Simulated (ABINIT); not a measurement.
# The band structure of Li₂NH

Li₂NH in the trigonal space group R3m, with a = 3.603 Å and c = 9.097 Å. These bands were taken from a PBEsol calculation by ABINIT (a plane-wave cutoff of 980 eV). Dots are the computed points. Zero is the top of the valence band.

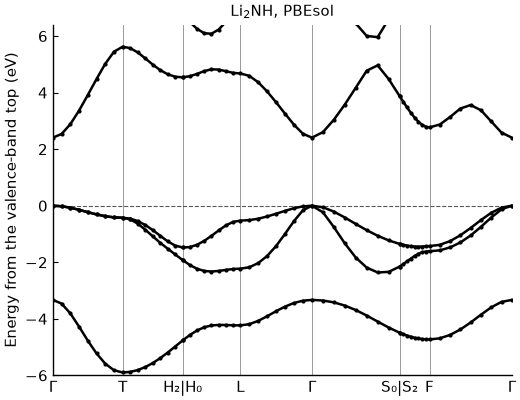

## Read from the plot

1. Where on the path is the highest filled state?
2. Where is the bottom of the conduction band?
3. Is the gap on this path direct, and how large is it?

## Answers

1. At Γ.
2. At Γ.
3. Direct, 2.41 eV.

PBEsol as a rule gives too small a gap, so the measured one is probably larger. The structure is taken as given: this run doesn't tell whether it is the form that the compound takes at room conditions.

Measured cost of this study's runs, whether or not they are used above (ABINIT, PBEsol, Li2HN, 4 atoms, cutoff 36 Ha), all on 1 thread of Arm Neoverse V1, shared host:

| run | k-mesh | wall time |
| --- | --- | --- |
| SCF | 8×8×8 | 59 s |
| bands | – | 20 s |

Each time is that of one step. Some steps read the files of earlier runs, which need not all be listed here.
